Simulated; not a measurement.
# LiGaI2: what a guessed cell relaxes into, part 2 of 3

Aim: relax a trial structure of LiGaI2 and see where it ends.

DFT PBE, scalar-relativistic, plane waves, PAW.

### Step 3. Rough relaxation on the coarse mesh

The input, input.yaml:

```yaml
crystal:
  lattice:
    - [3.67928761, 0.0, 0.0]
    - [-1.8396438, 3.18635654, 0.0]
    - [0.0, 0.0, 9.9952932]
  atoms:
    - { symbol: Li, position: [0.66666667, 0.33333333, 0.5] }
    - { symbol: Ga, position: [0.33333333, 0.66666667, 0.0] }
    - { symbol: I, position: [0.33333333, 0.66666667, 0.67707682] }
    - { symbol: I, position: [0.33333333, 0.66666667, 0.32292318] }
basis:
  ecutwfc: 420
kpoints:
  mp_grid: { grid: [6, 6, 2] }
hamiltonian:
  xc: pbe
scf:
  occupations: { method: gaussian, width: 0.1 }
  lower_state_search: "off"
output:
  forces: true
  stress: true
  eigenvalues: true
relax:
  adjacent_minimum: "off"
  f_tol: 0.04
  max_steps: 70
  cell: { stress_tol: 0.4 }
```

On the command line:

```
$ dft run input.yaml --threads 1 --pin off --max-ram 2560MiB --backend cpu --events-out ev --progress --plain --runs-dir out
```

The program printed:

```text
Warning: RAYON_NUM_THREADS=1 ignored (pool sized by the plan → 1); use --threads N
Engine: dft, x86_64-unknown-linux-gnu
Pseudopotentials: kind: paw
Pseudopotential: Li, paw, valence charge 3, recommended cutoff 420 eV (normal), Li.paw
Pseudopotential: Ga, paw, valence charge 13, recommended cutoff 420 eV (normal), Ga.paw
Pseudopotential: I, paw, valence charge 17, recommended cutoff 420 eV (normal), I.paw
Functional definition: PBE
  parameter kappa = 0.804
  parameter beta = 0.06672455060314922
  exchange = pbe_x(kappa = kappa, mu = beta*pi^2/3)
  correlation = pbe_c(beta = beta)
Crystal: 4 atoms, lattice volume = 117.180 Å³
Basis set: ecut = 420 eV, 2277 PW (Γ), exchange–correlation on 50×50×144 points (8 copies of the dense FFT grid, shifted against one another)
Bands: 30, of which v1, the nominal top of the filled ones, is band 25 counted from 1 (24 counted from 0)
Symmetry: 12 space group operations
Space group: P-6m2 (ITA 187), of the structure as read, at distance tolerance 4.9e-5 Å
k-points: 14 of 72 (time reversal used)
Non-local potential: Li, projectors of the file, l = 0: 3, l = 1: 2, l = 2: 1
Non-local potential: Ga, projectors of the file, l = 0: 2, l = 1: 2, l = 2: 3, l = 3: 1
Non-local potential: I, projectors of the file, l = 0: 2, l = 1: 2, l = 2: 2, l = 3: 2
PAW form: soft (Blöchl's): semilocal exchange-correlation on the pseudo side does not see the compensation charge
PAW one-centre angular grid: Li, 110 points (default); XC on 64 Gauss nodes
PAW one-centre angular grid: Ga, 590 points (default); XC on 64 Gauss nodes
PAW one-centre angular grid: I, 590 points (default); XC on 64 Gauss nodes
Initial density: superposition of atomic densities (neutral atoms: chi_scale 0, normalization atom), corrected by the library's trained network
Initial wavefunctions: pseudopotential atomic-orbital guess
Functional: x = pbe(κ = 0.804, μ = 0.2195149727645171), c = pbe(β = 0.06672455060314922)
SCF iter   1: F=—  HF=-19014.772306 eV  |F-HF|=—  |Δ(HF+E_count)|=         —  Δρ=3.55e-3  dr2=1.24e-1  ethr=1.77e-3  ⟨swp⟩=7.5  Hψ=1900  notcnv=0
preconditioner: auto → LDOS  [insulator: Δε(μ)=0.143 eV  Ē_g=12.180 eV  σ=0.100 eV  W_gap=0.66  n_scr=36 (ndim 8)  ℏωp=18.2 eV  f_vac=0.045  D(μ)=2.47/eV (n_scr^D=6)  ε∞_Penn≈3.2  β→1.0]
SCF iter   2: F=—  HF=-19014.763497 eV  |F-HF|=—  |Δ(HF+E_count)|=   8.81e-3  Δρ=2.41e-3  dr2=4.01e-2  ethr=2.48e-4  ⟨swp⟩=2.3  Hψ=580  notcnv=0  defer=6
SCF iter   3: F=—  HF=-19014.759038 eV  |F-HF|=—  |Δ(HF+E_count)|=   4.46e-3  Δρ=1.24e-3  dr2=1.18e-2  ethr=8.01e-5  ⟨swp⟩=2.4  Hψ=677  notcnv=0  defer=6
SCF iter   4: F=—  HF=-19014.758224 eV  |F-HF|=—  |Δ(HF+E_count)|=   8.14e-4  Δρ=3.15e-4  dr2=7.96e-4  ethr=2.37e-5  ⟨swp⟩=1.0  Hψ=412  notcnv=0  defer=6
SCF iter   5: F=—  HF=-19014.758237 eV  |F-HF|=—  |Δ(HF+E_count)|=   1.36e-5  Δρ=1.29e-4  dr2=4.52e-5  ethr=1.59e-6  ⟨swp⟩=2.0  Hψ=437  notcnv=0  defer=6
SCF iter   6: F=—  HF=-19014.758246 eV  |F-HF|=—  |Δ(HF+E_count)|=   8.45e-6  Δρ=9.17e-5  dr2=1.99e-5  ethr=9.03e-8  ⟨swp⟩=2.1  Hψ=604  notcnv=0  defer=2
SCF iter   7: F=—  HF=-19014.758243 eV  |F-HF|=—  |Δ(HF+E_count)|=   3.08e-6  Δρ=1.92e-5  dr2=7.49e-7  ethr=3.98e-8  ⟨swp⟩=2.0  Hψ=582  notcnv=0  defer=2
SCF iter   8: F=—  HF=-19014.758244 eV  |F-HF|=—  |Δ(HF+E_count)|=   8.81e-7  Δρ=9.13e-6  dr2=1.61e-7  ethr=1.50e-9  ⟨swp⟩=2.9  Hψ=783  notcnv=0  defer=1
SCF iter   9: F=-19014.758244 eV  HF=-19014.758244 eV  |F-HF|=4.32e-8  |Δ(HF+E_count)|=   8.60e-8  Δρ=3.28e-6  dr2=6.46e-8  ethr=2.00e-10  ⟨swp⟩=9.3  Hψ=1773  notcnv=0
SCF 1 converged in 9 iterations: F = -19014.758244 eV  dr2 = 6.46e-8
relax step   1: F+E_penalty+E_count = -19014.75824361 eV  Δ(F+E_penalty+E_count) = +0.000e0 eV  max|allowed force component| = 7.463e-1 eV/Å  Δτ_max = 0.0000 Å  P = +3.541 GPa  Ω = 117.180 Å³  (9 SCF iters, dr2 threshold 1.00e-7 eV, accepted)
Crystal: 4 atoms, lattice volume = 128.726 Å³
Basis set: ecut = 420 eV, 2543 PW (Γ), exchange–correlation on 50×50×144 points (8 copies of the dense FFT grid, shifted against one another)
Initial density: handed on by an earlier stage of this run
Initial wavefunctions: those handed on with the density
iter 1 solved again at ethr=2.94e-3 eV; its pass at ethr=3.10e-3 eV (dr2=1.47e0 eV) is discarded
SCF iter   1: F=—  HF=-19015.212387 eV  |F-HF|=—  |Δ(HF+E_count)|=         —  Δρ=1.28e-2  dr2=1.49e0  ethr=2.94e-3  ⟨swp⟩=1.0  Hψ=2616  notcnv=0
preconditioner: auto → LDOS  [metal: Δε(μ)=0.070 eV  Ē_g=11.951 eV  σ=0.100 eV  W_gap=0.34  n_scr=36 (ndim 8)  ℏωp=17.3 eV  f_vac=0.050  D(μ)=1.39/eV (n_scr^D=4)  β→1.0]
SCF iter   2: F=—  HF=-19015.019969 eV  |F-HF|=—  |Δ(HF+E_count)|=   1.92e-1  Δρ=5.83e-3  dr2=4.25e-1  ethr=2.94e-3  ⟨swp⟩=2.9  Hψ=570  notcnv=0
SCF iter   3: F=—  HF=-19015.002979 eV  |F-HF|=—  |Δ(HF+E_count)|=   1.70e-2  Δρ=4.87e-3  dr2=3.30e-1  ethr=8.49e-4  ⟨swp⟩=2.8  Hψ=812  notcnv=0  defer=8
SCF iter   4: F=—  HF=-19014.981554 eV  |F-HF|=—  |Δ(HF+E_count)|=   2.14e-2  Δρ=1.45e-3  dr2=2.15e-2  ethr=6.61e-4  ⟨swp⟩=1.0  Hψ=412  notcnv=0  defer=8
SCF iter   5: F=—  HF=-19014.980364 eV  |F-HF|=—  |Δ(HF+E_count)|=   1.19e-3  Δρ=4.82e-4  dr2=3.35e-4  ethr=4.30e-5  ⟨swp⟩=2.1  Hψ=467  notcnv=0  defer=8
SCF iter   6: F=—  HF=-19014.980461 eV  |F-HF|=—  |Δ(HF+E_count)|=   9.63e-5  Δρ=3.22e-4  dr2=6.62e-4  ethr=6.70e-7  ⟨swp⟩=2.0  Hψ=602  notcnv=0  defer=8
SCF iter   7: F=—  HF=-19014.980465 eV  |F-HF|=—  |Δ(HF+E_count)|=   4.35e-6  Δρ=8.82e-5  dr2=2.61e-5  ethr=6.70e-7  ⟨swp⟩=2.0  Hψ=548  notcnv=0  defer=8
SCF iter   8: F=—  HF=-19014.980477 eV  |F-HF|=—  |Δ(HF+E_count)|=   1.22e-5  Δρ=4.18e-5  dr2=1.97e-5  ethr=5.22e-8  ⟨swp⟩=2.0  Hψ=498  notcnv=0  defer=8
SCF iter   9: F=—  HF=-19014.980478 eV  |F-HF|=—  |Δ(HF+E_count)|=   7.78e-7  Δρ=1.54e-5  dr2=6.78e-7  ethr=3.93e-8  ⟨swp⟩=1.1  Hψ=414  notcnv=0  defer=8
SCF iter  10: F=-19014.980479 eV  HF=-19014.980479 eV  |F-HF|=8.99e-8  |Δ(HF+E_count)|=   4.60e-7  Δρ=6.67e-6  dr2=7.42e-8  ethr=8.00e-10  ⟨swp⟩=9.1  Hψ=1951  notcnv=0
SCF 2 converged in 10 iterations: F = -19014.980479 eV  dr2 = 7.42e-8
relax step   2: F+E_penalty+E_count = -19014.98047869 eV  Δ(F+E_penalty+E_count) = -2.222e-1 eV  max|allowed force component| = 2.242e-1 eV/Å  Δτ_max = 0.1957 Å  P = +0.933 GPa  Ω = 128.726 Å³  energy of the carried Pulay correction = -1.197e-3 eV  (10 SCF iters, dr2 threshold 4.00e-7 eV, accepted)
Crystal: 4 atoms, lattice volume = 138.893 Å³
Basis set: ecut = 420 eV, 2781 PW (Γ), exchange–correlation on 50×50×144 points (8 copies of the dense FFT grid, shifted against one another)
iter 1 solved again at ethr=1.58e-3 eV; its pass at ethr=3.10e-3 eV (dr2=7.91e-1 eV) is discarded
SCF iter   1: F=—  HF=-19015.264699 eV  |F-HF|=—  |Δ(HF+E_count)|=         —  Δρ=8.25e-3  dr2=7.90e-1  ethr=1.58e-3  ⟨swp⟩=1.0  Hψ=2773  notcnv=0
preconditioner: auto → LDOS  [metal: Δε(μ)=0.031 eV  Ē_g=11.861 eV  σ=0.100 eV  W_gap=0.17  n_scr=36 (ndim 8)  ℏωp=16.7 eV  f_vac=0.080  D(μ)=1.23/eV (n_scr^D=4)  β→1.0]
SCF iter   2: F=—  HF=-19015.145083 eV  |F-HF|=—  |Δ(HF+E_count)|=   1.20e-1  Δρ=3.27e-3  dr2=6.28e-2  ethr=1.58e-3  ⟨swp⟩=3.1  Hψ=550  notcnv=0
SCF iter   3: F=—  HF=-19015.148228 eV  |F-HF|=—  |Δ(HF+E_count)|=   3.15e-3  Δρ=2.51e-3  dr2=5.38e-2  ethr=1.26e-4  ⟨swp⟩=2.1  Hψ=775  notcnv=0  defer=4
SCF iter   4: F=—  HF=-19015.140288 eV  |F-HF|=—  |Δ(HF+E_count)|=   7.94e-3  Δρ=1.03e-3  dr2=1.52e-2  ethr=1.08e-4  ⟨swp⟩=2.0  Hψ=481  notcnv=0  defer=4
SCF iter   5: F=—  HF=-19015.139211 eV  |F-HF|=—  |Δ(HF+E_count)|=   1.08e-3  Δρ=4.76e-4  dr2=2.17e-3  ethr=3.03e-5  ⟨swp⟩=1.4  Hψ=418  notcnv=0  defer=4
SCF iter   6: F=—  HF=-19015.139080 eV  |F-HF|=—  |Δ(HF+E_count)|=   1.31e-4  Δρ=2.34e-4  dr2=4.83e-4  ethr=4.34e-6  ⟨swp⟩=1.0  Hψ=411  notcnv=0  defer=4
SCF iter   7: F=—  HF=-19015.139043 eV  |F-HF|=—  |Δ(HF+E_count)|=   3.76e-5  Δρ=4.32e-5  dr2=1.17e-5  ethr=9.66e-7  ⟨swp⟩=1.0  Hψ=411  notcnv=0  defer=4
SCF iter   8: F=—  HF=-19015.139059 eV  |F-HF|=—  |Δ(HF+E_count)|=   1.63e-5  Δρ=1.64e-5  dr2=2.66e-6  ethr=2.35e-8  ⟨swp⟩=2.0  Hψ=606  notcnv=0  defer=4
SCF iter   9: F=-19015.139059 eV  HF=-19015.139059 eV  |F-HF|=1.20e-7  |Δ(HF+E_count)|=   1.18e-7  Δρ=4.41e-6  dr2=1.76e-7  ethr=8.00e-10  ⟨swp⟩=8.4  Hψ=1981  notcnv=0
SCF 3 converged in 9 iterations: F = -19015.139059 eV  dr2 = 1.76e-7
relax step   3: F+E_penalty+E_count = -19015.13905881 eV  Δ(F+E_penalty+E_count) = -1.586e-1 eV  max|allowed force component| = 4.479e-2 eV/Å  Δτ_max = 0.0558 Å  P = +0.339 GPa  Ω = 138.893 Å³  energy of the carried Pulay correction = -2.163e-3 eV  (9 SCF iters, dr2 threshold 4.00e-7 eV, accepted)
[... 13 lines left out ...]
relax step   4: F+E_penalty+E_count = -19015.27027151 eV  Δ(F+E_penalty+E_count) = -1.312e-1 eV  max|allowed force component| = 9.273e-2 eV/Å  Δτ_max = 0.0080 Å  P = -0.064 GPa  Ω = 147.406 Å³  energy of the carried Pulay correction = -2.915e-3 eV  (8 SCF iters, dr2 threshold 4.00e-7 eV, accepted)
[... 13 lines left out ...]
relax step   5: F+E_penalty+E_count = -19015.23778046 eV  Δ(F+E_penalty+E_count) = +3.249e-2 eV  max|allowed force component| = 2.006e-1 eV/Å  Δτ_max = 0.0175 Å  P = +0.320 GPa  Ω = 151.704 Å³  energy of the carried Pulay correction = -3.277e-3 eV  (8 SCF iters, dr2 threshold 4.00e-7 eV, rejected (line search))
[... 14 lines left out ...]
relax step   6: F+E_penalty+E_count = -19015.30277783 eV  Δ(F+E_penalty+E_count) = -3.251e-2 eV  max|allowed force component| = 2.808e-2 eV/Å  Δτ_max = 0.0040 Å  P = -0.012 GPa  Ω = 149.978 Å³  energy of the carried Pulay correction = -3.133e-3 eV  (9 SCF iters, accepted)
[... 14 lines left out ...]
relax step   7: F+E_penalty+E_count = -19015.33141833 eV  Δ(F+E_penalty+E_count) = -2.864e-2 eV  max|allowed force component| = 2.826e-2 eV/Å  Δτ_max = 0.0000 Å  P = +0.403 GPa  Ω = 149.978 Å³  stress off target by 6.82e-1 GPa  SCF on the basis re-selected at this cell (its energy is not comparable with the rows above)  (9 SCF iters)
[... 13 lines left out ...]
relax step   8: F+E_penalty+E_count = -19015.34610468 eV  Δ(F+E_penalty+E_count) = -1.469e-2 eV  max|allowed force component| = 1.324e-2 eV/Å  Δτ_max = 0.0015 Å  P = +0.357 GPa  Ω = 154.121 Å³  energy of the carried Pulay correction = -3.594e-4 eV  (7 SCF iters, dr2 threshold 4.00e-7 eV, accepted)
[... 14 lines left out ...]
relax step   9: F+E_penalty+E_count = -19015.35674328 eV  Δ(F+E_penalty+E_count) = -1.064e-2 eV  max|allowed force component| = 3.107e-2 eV/Å  Δτ_max = 0.0172 Å  P = +0.082 GPa  Ω = 162.834 Å³  energy of the carried Pulay correction = -1.243e-3 eV  (9 SCF iters, accepted)
iter 1 solved again at ethr=1.31e-6 eV; its pass at ethr=3.10e-3 eV (dr2=6.55e-4 eV) is discarded
SCF iter   1: F=—  HF=-19015.295667 eV  |F-HF|=—  |Δ(HF+E_count)|=         —  Δρ=9.51e-4  dr2=1.35e-4  ethr=1.31e-6  ⟨swp⟩=2.9  Hψ=2773  notcnv=0
preconditioner: auto → LDOS  [insulator: Δε(μ)=0.157 eV  Ē_g=11.765 eV  σ=0.100 eV  W_gap=0.52  n_scr=36 (ndim 8)  ℏωp=15.4 eV  f_vac=0.174  D(μ)=1.59/eV (n_scr^D=4)  ε∞_Penn≈2.7  β→1.0]
SCF iter   2: F=—  HF=-19015.357556 eV  |F-HF|=—  |Δ(HF+E_count)|=   6.19e-2  Δρ=1.51e-4  dr2=1.16e-4  ethr=2.70e-7  ⟨swp⟩=2.7  Hψ=565  notcnv=0
SCF iter   3: F=—  HF=-19015.356979 eV  |F-HF|=—  |Δ(HF+E_count)|=   5.77e-4  Δρ=9.60e-5  dr2=1.59e-5  ethr=2.32e-7  ⟨swp⟩=2.0  Hψ=488  notcnv=0
SCF iter   4: F=—  HF=-19015.357526 eV  |F-HF|=—  |Δ(HF+E_count)|=   5.47e-4  Δρ=2.51e-5  dr2=1.89e-6  ethr=3.17e-8  ⟨swp⟩=2.1  Hψ=541  notcnv=0
SCF iter   5: F=—  HF=-19015.357544 eV  |F-HF|=—  |Δ(HF+E_count)|=   1.74e-5  Δρ=1.02e-5  dr2=2.15e-7  ethr=3.78e-9  ⟨swp⟩=2.0  Hψ=617  notcnv=0
SCF iter   6: F=—  HF=-19015.357544 eV  |F-HF|=—  |Δ(HF+E_count)|=   6.25e-7  Δρ=3.71e-6  dr2=3.09e-8  ethr=4.29e-10  ⟨swp⟩=2.0  Hψ=604  notcnv=0
SCF iter   7: F=—  HF=-19015.357545 eV  |F-HF|=—  |Δ(HF+E_count)|=   5.05e-7  Δρ=1.04e-6  dr2=4.40e-9  ethr=6.19e-11  ⟨swp⟩=2.0  Hψ=597  notcnv=0
SCF iter   8: F=-19015.357545 eV  HF=-19015.357545 eV  |F-HF|=1.27e-10  |Δ(HF+E_count)|=   1.19e-8  Δρ=3.70e-7  dr2=3.93e-10  ethr=5.12e-12  ⟨swp⟩=6.1  Hψ=1616  notcnv=0
SCF 10 converged in 8 iterations: F = -19015.357545 eV  dr2 = 3.93e-10
relax step  10: F+E_penalty+E_count = -19015.35754470 eV  Δ(F+E_penalty+E_count) = -8.014e-4 eV  max|allowed force component| = 3.102e-2 eV/Å  Δτ_max = 0.0000 Å  P = +0.073 GPa  Ω = 162.834 Å³  stress off target by 9.27e-2 GPa  SCF on the basis re-selected at this cell (its energy is not comparable with the rows above)  (8 SCF iters)
basis re-selected at this cell: Δ(F+E_penalty+E_count) = -8.014e-4 eV, ΔP = -0.010 GPa vs the last step (what re-selecting the basis moved, of the pressure what is left beyond the Pulay correction that the steps carried, after the strain that the cell walked since its last selection, with what the two solves' SCF thresholds leave and, on support functions, any second-order correction that the steps lacked; it is no measure of the basis error at this ecutwfc). This SCF's stress stands 9.27e-2 GPa from its target on what of the cell is left free (relax.cell.stress_tol is 4.00e-1 GPa) and its largest allowed force component is 3.10e-2 eV/Å (relax.f_tol is 4.00e-2 eV/Å): within both
SCF converged after 8 iterations
Free energy (F): -19015.357545 eV
Harris-Foulkes:  -19015.357545 eV  (|F-HF|=1.27e-10)
Internal energy: -19015.349376 eV  (E = F + TS)
E sigma→0 (E₀):  -19015.353461 eV
Entropy (-TS):   -0.008168 eV (-2.042 meV/atom)
Fermi energy:    3.134917 eV
--- Per-component energies (eV) ---
  E_band       = -1054.975446
  E_kinetic    = 510.024371
  E_local      = -7077.075568  (includes V_loc(G=0)·N_el)
  E_nonlocal   = 205.277539
  E_hartree    = 3439.348682
  E_xc         = -334.481467
  E_vxc        = -326.189148  (∫ρ·V_xc dr)
  E_paw        = -11635.593556  (= ΣΔE_a)
  E_vpaw       = -1245.709082  (= ΣTr[D̂ρ^β])
  E_aug_tail   = -0.000168  (compensation charges beyond the density's cutoff)
  E_ewald      = -4122.849210
  E_smearing   = -0.008168  (= −TS)
  E_closure    = 0.000000  (closes the sum)
  Σ components = -19015.357545   (vs F -19015.357545, Δ=0.00e0)
--- Forces (eV/Å), atoms counted from 1 ---
  atom   1  Li     0.00000000    -0.00000000    -0.00000000
  atom   2  Ga     0.00000000     0.00000000     0.00000000
  atom   3  I     -0.00000000     0.00000000    -0.03102282
  atom   4  I      0.00000000     0.00000000     0.03102282
  max |Σ_I F_I| component: 2.89e-18 eV/Å
--- Stress (GPa, compression-positive) ---
        0.062730       0.000000      -0.000000
        0.000000       0.062730      -0.000000
       -0.000000      -0.000000       0.092674
  P = ⅓ Tr σ = 0.0727 GPa (0.727 kbar)
--- Band table (eV; the first three rows and the last of 14) ---
  k-point 0: bands = ["-43.5095", "-41.0774", "-41.0756", "-41.0633", "-41.0633", "-41.0629", "-41.0629", "-41.0261", "-41.0261", "-41.0260", "-41.0260", "-12.3031", "-12.3031", "-12.2104", "-12.2104", "-12.2083", "-9.0244", "-8.7504", "-3.0144", "0.6905", "0.9275", "2.0816", "2.0816", "2.4406", "2.4406", "6.4373", "6.4373", "6.8780", "7.0487", "8.1963"]
  k-point 1: bands = ["-43.5095", "-41.0774", "-41.0756", "-41.0633", "-41.0633", "-41.0629", "-41.0629", "-41.0261", "-41.0261", "-41.0260", "-41.0260", "-12.3031", "-12.3031", "-12.2104", "-12.2104", "-12.2081", "-9.0097", "-8.7710", "-2.8364", "-0.5470", "2.1299", "2.1299", "2.3787", "2.3787", "2.6351", "5.5532", "6.5070", "6.5070", "7.4641", "7.5454"]
  k-point 2: bands = ["-43.5095", "-41.0774", "-41.0755", "-41.0633", "-41.0633", "-41.0629", "-41.0629", "-41.0261", "-41.0260", "-41.0260", "-41.0259", "-12.3032", "-12.3015", "-12.2111", "-12.2106", "-12.2073", "-8.9620", "-8.6900", "-2.8736", "0.7853", "0.9729", "1.5003", "1.8417", "1.9405", "2.3256", "5.2412", "6.1871", "7.3962", "7.5391", "8.7060"]
  k-point 13: bands = ["-43.5095", "-41.0772", "-41.0754", "-41.0633", "-41.0633", "-41.0629", "-41.0629", "-41.0258", "-41.0258", "-41.0258", "-41.0258", "-12.2997", "-12.2997", "-12.2123", "-12.2123", "-12.2038", "-8.7170", "-8.4773", "-2.0522", "-0.0602", "0.6076", "0.6356", "0.8351", "1.0012", "3.0997", "3.9437", "3.9842", "6.7028", "7.3434", "7.7958"]
--- Relaxed structure (8 steps of the walk, 7 accepted, 2 SCFs on fresh bases) ---
  F+E_penalty+E_count = -19015.35754470 eV   max|allowed force component| = 3.102e-2 eV/Å   (the final SCF, on the basis selected at the relaxed cell)
  cell:  # Å, volume = 162.8343 Å³
    - [4.3922976468377275, -3.446175568393991e-9, 3.921827219700491e-34]
    - [-2.1961488204343884, 3.80384134486717, 7.692759468223533e-36]
    - [1.0654185565924791e-33, 6.3925113395548744e-34, 9.746116820722822]
  atoms:
    - { symbol: Li, position: [0.6666666666666666, 0.3333333333333333, 0.5] }
    - { symbol: Ga, position: [0.33333333333333354, 0.6666666666666667, -2.6727647100921956e-51] }
    - { symbol: I, position: [0.33333333333333354, 0.6666666666666667, 0.6925458319119521] }
    - { symbol: I, position: [0.33333333333333354, 0.6666666666666667, 0.30745416808804804] }
```

Run time: 59 s. Hardware: 1 thread of Intel Xeon 6975P-C (Granite Rapids), shared host; peak memory 0.47 GiB.

Relaxation path:

| step | energy from step 1 (eV/cell) | largest force component (eV/Å) | pressure (GPa) | volume (Å³) |
| --- | --- | --- | --- | --- |
| 1 | 0.0000 | 0.7463 | 3.54 | 117.18 |
| 2 | -0.2222 | 0.2242 | 0.93 | 128.73 |
| 3 | -0.3808 | 0.0448 | 0.34 | 138.89 |
| 4 | -0.5120 | 0.0927 | -0.06 | 147.41 |
| 5 | -0.4795 | 0.2006 | 0.32 | 151.70 |
| 6 | -0.5445 | 0.0281 | -0.01 | 149.98 |
| 7 | -0.5732 | 0.0283 | 0.40 | 149.98 |
| 8 | -0.5879 | 0.0132 | 0.36 | 154.12 |
| 9 | -0.5985 | 0.0311 | 0.08 | 162.83 |
| 10 | -0.5993 | 0.0310 | 0.07 | 162.83 |

Step 1 is the start. Steps 7, 10 each repeat the geometry before them on a plane-wave basis chosen anew, so the energy can jump there without any move. Step 5 was tried and not accepted.

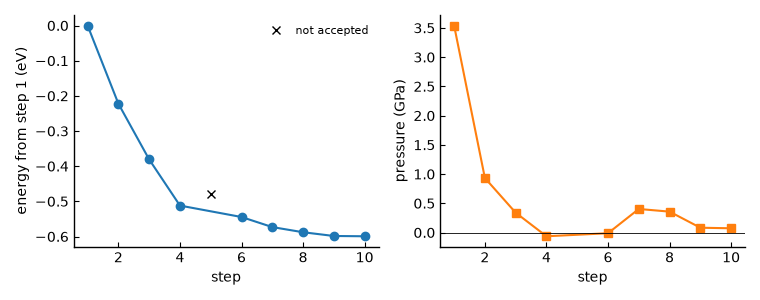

Energy and pressure along the relaxation.

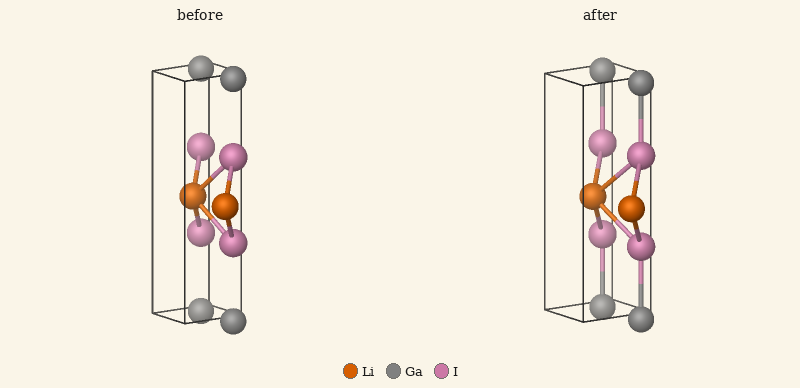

The structure before (left) and after (right) the relaxation, drawn at the same scale.

|  | before | after | change |
| --- | --- | --- | --- |
| a (Å) | 3.679 | 4.392 | +19.4 % |
| b (Å) | 3.679 | 4.392 | +19.4 % |
| c (Å) | 9.995 | 9.746 | -2.5 % |
| volume (Å³/atom) | 29.30 | 40.71 | +39.0 % |
| shortest distance (Å) | 2.765 | 2.996 | +8.4 % |
| space group (0.01 Å) | P-6m2 | P-6m2 | same |

The run keeps the 12 symmetry operations of the start, so it could not have lowered the symmetry.

(Part 2 of 3 ends here.)
